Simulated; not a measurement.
# Single-point calculation, with input and output: TiAl$_{2}$

- system: TiAl$_{2}$ (Cmmm, 6 atoms in the cell)
- method: DFT LDA, scalar-relativistic, plane waves, PAW, no spin polarisation

The structure derives from an entry of the Crystallography Open Database. Figures and captions count atoms from 1; the log counts them from 0 in places.

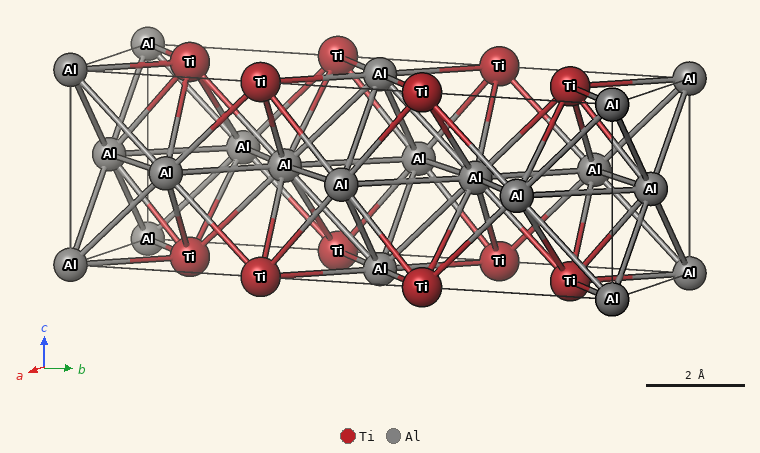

Figure 1. The input geometry (ball-and-stick view of the cell 2 times as large as that of the calculation, set on its symmetry axes, seen slightly off an axis). An atom can appear more than once, as a periodic image.

Summary

```csv
quantity,value
outcome,converged
space group (tolerance 0.01 Å),Cmmm (65)
electrons treated,36
free energy,−6954.6053 eV
Fermi energy,9.857 eV
gap on the k-point mesh,none (metallic)
pressure,−5.82 GPa
largest force (length of the vector),0.849 eV/Å
hardware,"4 threads of Oxide Virtual Turin-like (Zen 5), 32 GiB of memory available, shared host"
wall time,3.7 s (CPU time 6.1 s)
peak memory,0.46 GiB
```

Notes

The cell is under a tension of 5.8 GPa at this level, so it is not at its equilibrium volume.

Input
```yaml
crystal:
  lattice:
    - [1.97955, -6.0472, 0.0]
    - [1.97955, 6.0472, 0.0]
    - [0.0, 0.0, 4.0315]
  atoms:
    - { symbol: Ti, position: [0.649, 0.351, 0.0] }
    - { symbol: Ti, position: [0.351, 0.649, 0.0] }
    - { symbol: Al, position: [0.0, 0.0, 0.0] }
    - { symbol: Al, position: [0.824, 0.176, 0.5] }
    - { symbol: Al, position: [0.176, 0.824, 0.5] }
    - { symbol: Al, position: [0.5, 0.5, 0.5] }
basis:
  ecutwfc: 420
kpoints:
  mp_grid: { grid: [6, 6, 4] }
hamiltonian:
  xc: lda
scf:
  occupations: { method: gaussian, width: 0.1 }
output:
  forces: true
  stress: true
  eigenvalues: true
```

Launched with:
```bash
dft run input.yaml --threads 4 --pin off --max-ram 12288MiB --backend cpu --events-out ev --progress --plain --runs-dir out
```

The program's output
```
Engine: dft, x86_64-unknown-linux-gnu
Pseudopotentials: kind: paw
Pseudopotential: Ti, paw, valence charge 12, recommended cutoff 420 eV (normal), Ti.paw
Pseudopotential: Al, paw, valence charge 3, recommended cutoff 420 eV (normal), Al.paw
Functional definition: SPW92
  exchange = slater_x
  correlation = pw_c
Crystal: 6 atoms, lattice volume = 96.520 Å³
Basis set: ecut = 420 eV, 1899 PW (Γ)
Bands: 24, of which v1, the nominal top of the filled ones, is band 18 counted from 1 (17 counted from 0)
Symmetry: 8 space group operations
Space group: Cmmm (ITA 65), of the structure as read, at distance tolerance 4.6e-5 Å
k-points: 39 of 144
Non-local potential: Ti, projectors of the file, l = 0: 3, l = 1: 2, l = 2: 3, l = 3: 1
Non-local potential: Al, projectors of the file, l = 0: 2, l = 1: 2, l = 2: 1
PAW form: soft (Blöchl's): semilocal exchange-correlation on the pseudo side does not see the compensation charge
PAW frozen core: Ti, regenerated for the run's functional, and the local potential with it (the file was generated under x = pbe(κ = 0.804, μ = 0.2195149727645171), c = pbe(β = 0.06672455060314922))
PAW frozen core: Al, regenerated for the run's functional, and the local potential with it (the file was generated under x = pbe(κ = 0.804, μ = 0.2195149727645171), c = pbe(β = 0.06672455060314922))
PAW one-centre angular grid: Ti, 590 points (default); XC on 64 Gauss nodes
PAW one-centre angular grid: Al, 110 points (default); XC on 64 Gauss nodes
Initial density: superposition of atomic densities (neutral atoms: chi_scale 0, normalization atom), corrected by the library's trained network
Initial wavefunctions: pseudopotential atomic-orbital guess
Functional: x = slater, c = lda
SCF iter   1: F=—  HF=-6954.611549 eV  |F-HF|=—  |Δ(HF+E_count)|=         —  Δρ=5.05e-3  dr2=2.99e-2  ethr=1.77e-3  ⟨swp⟩=6.0  Hψ=4673  notcnv=0
preconditioner: auto → Kerker (q_TF=auto, 2.315 Å⁻¹)  [metal: Δε(μ)=0.017 eV  Ē_g=4.634 eV  σ=0.100 eV  W_gap=0.10  n_scr=26 (ndim 8)  ℏωp=16.9 eV  f_vac=0.000  D(μ)=3.17/eV (n_scr^D=26)]
SCF iter   2: F=—  HF=-6954.607219 eV  |F-HF|=—  |Δ(HF+E_count)|=   4.33e-3  Δρ=2.94e-3  dr2=9.63e-3  ethr=8.29e-5  ⟨swp⟩=1.0  Hψ=1248  notcnv=0
SCF iter   3: F=—  HF=-6954.605323 eV  |F-HF|=—  |Δ(HF+E_count)|=   1.90e-3  Δρ=4.01e-4  dr2=2.70e-4  ethr=2.67e-5  ⟨swp⟩=2.5  Hψ=1240  notcnv=0
SCF iter   4: F=—  HF=-6954.605262 eV  |F-HF|=—  |Δ(HF+E_count)|=   6.12e-5  Δρ=1.20e-4  dr2=1.67e-5  ethr=7.49e-7  ⟨swp⟩=2.0  Hψ=1167  notcnv=0
SCF iter   5: F=—  HF=-6954.605260 eV  |F-HF|=—  |Δ(HF+E_count)|=   2.03e-6  Δρ=3.36e-5  dr2=1.08e-6  ethr=4.63e-8  ⟨swp⟩=2.2  Hψ=1238  notcnv=0
SCF iter   6: F=-6954.605260 eV  HF=-6954.605260 eV  |F-HF|=1.29e-8  |Δ(HF+E_count)|=   3.01e-7  Δρ=5.92e-6  dr2=3.38e-8  ethr=2.78e-10  ⟨swp⟩=7.8  Hψ=4041  notcnv=0
SCF 1 converged in 6 iterations: F = -6954.605260 eV  dr2 = 3.38e-8
  greatest PAW one-centre occupation: 0.999 electrons in one spin orbital (limit 2), on the Ti atom at site 1 (counted from 0), in its partial waves of l = 0
```

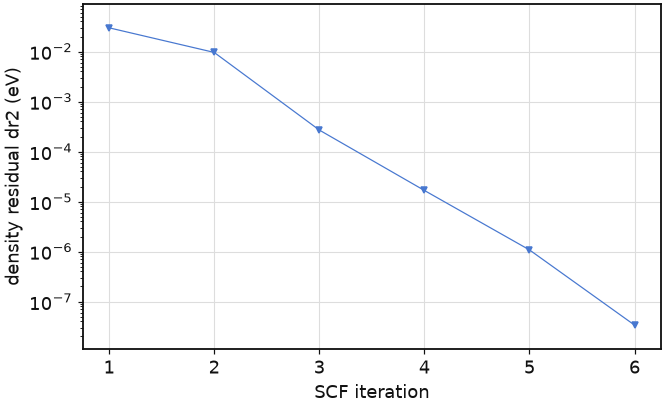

Figure 2. Convergence of the self-consistent field: density residual dr2 against the SCF iteration. The residual falls at every step.

```
SCF converged after 6 iterations
Free energy (F): -6954.605260 eV
Harris-Foulkes:  -6954.605260 eV  (|F-HF|=1.29e-8)
Internal energy: -6954.588571 eV  (E = F + TS)
E sigma→0 (E₀):  -6954.596915 eV
Entropy (-TS):   -0.016689 eV (-2.782 meV/atom)
Fermi energy:    9.857015 eV
--- Per-component energies (eV) ---
  E_band       = -329.400081
  E_kinetic    = 639.233303
  E_local      = -2335.233274  (includes V_loc(G=0)·N_el)
  E_nonlocal   = 70.005169
  E_hartree    = 1009.927597
  E_xc         = -351.932523
  E_vxc        = -362.065071  (∫ρ·V_xc dr)
  E_paw        = -3772.717849  (= ΣΔE_a)
  E_vpaw       = -361.194777  (= ΣTr[D̂ρ^β])
  E_aug_tail   = 0.000192  (compensation charges beyond the density's cutoff)
  E_ewald      = -2214.745952
  E_core_change = 0.874767  (= ΣΔE_core)
  E_smearing   = -0.016689  (= −TS)
  E_closure    = -0.000000  (closes the sum)
  Σ components = -6954.605260   (vs F -6954.605260, Δ=0.00e0)
--- Forces (eV/Å), atoms counted from 1 ---
  atom   1  Ti    -0.00000000    -0.84906038     0.00000000
  atom   2  Ti     0.00000000     0.84906038     0.00000000
  atom   3  Al    -0.00000000     0.00000000     0.00000000
  atom   4  Al     0.00000000    -0.10673000     0.00000000
  atom   5  Al    -0.00000000     0.10673000     0.00000000
  atom   6  Al    -0.00000000    -0.00000000     0.00000000
  max |Σ_I F_I| component: 1.39e-17 eV/Å
--- Stress (GPa, compression-positive) ---
       -6.033740      -0.000000       0.000000
       -0.000000      -4.232204       0.000000
        0.000000       0.000000      -7.193787
  P = ⅓ Tr σ = -5.8199 GPa (-58.199 kbar)
--- Band table (eV; the first three rows and the last of 39) ---
  k-point 0: bands = ["-46.2855", "-46.2675", "-22.9415", "-22.9197", "-22.8952", "-22.8854", "-22.8302", "-22.7692", "0.0073", "3.9477", "4.0992", "7.5862", "7.9980", "8.2088", "8.2247", "9.1397", "9.2030", "9.3258", "10.3024", "10.5655", "10.7042", "10.8098", "11.2857", "12.6956"]
  k-point 1: bands = ["-46.2851", "-46.2672", "-22.9503", "-22.9268", "-22.8941", "-22.8848", "-22.8297", "-22.7687", "0.5825", "4.1172", "4.6457", "5.1674", "7.9497", "8.0183", "8.4810", "8.7999", "9.2827", "9.9888", "10.1158", "10.2094", "10.2168", "11.4508", "12.0338", "12.4171"]
  k-point 2: bands = ["-46.2848", "-46.2669", "-22.9591", "-22.9339", "-22.8929", "-22.8842", "-22.8291", "-22.7683", "1.8310", "2.8459", "4.6267", "5.7887", "6.6607", "7.4255", "8.4109", "8.9555", "9.4530", "10.0264", "10.0625", "10.8017", "10.9478", "11.1355", "11.2822", "11.5808"]
  k-point 38: bands = ["-46.2832", "-46.2685", "-22.9556", "-22.9374", "-22.8864", "-22.8662", "-22.8268", "-22.7955", "2.4593", "2.9084", "3.2815", "5.1591", "7.9398", "7.9404", "7.9517", "8.9566", "9.8695", "10.1936", "10.5776", "11.0026", "11.1190", "11.4783", "11.7819", "12.1087"]
```

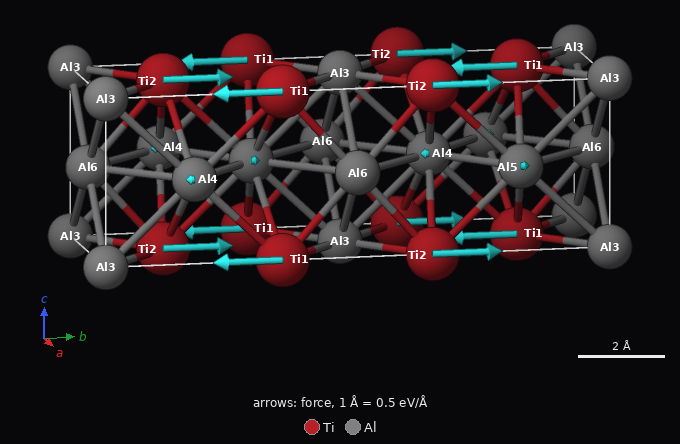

Figure 3. Forces on the atoms as teal arrows (ball-and-stick view of the cell 2 times as large as that of the calculation, set on its symmetry axes, seen slightly off an axis; atoms are numbered from 1 in the order of the input). The largest act on Ti1, Ti2 (0.85 eV/Å). The geometry is not a stationary point of this energy.

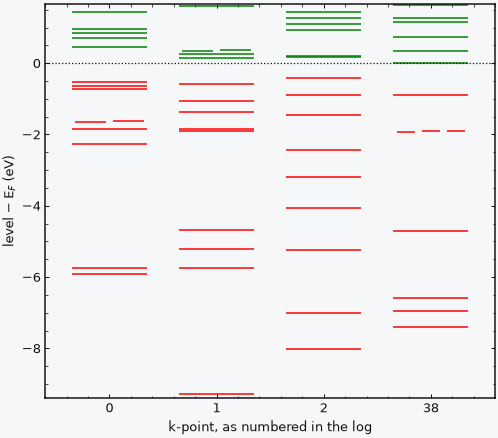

Figure 4. Kohn–Sham levels near the Fermi level (dotted) at the few k-points that the log prints; levels within 0.02 eV of each other stand side by side. The system is metallic on the full mesh.
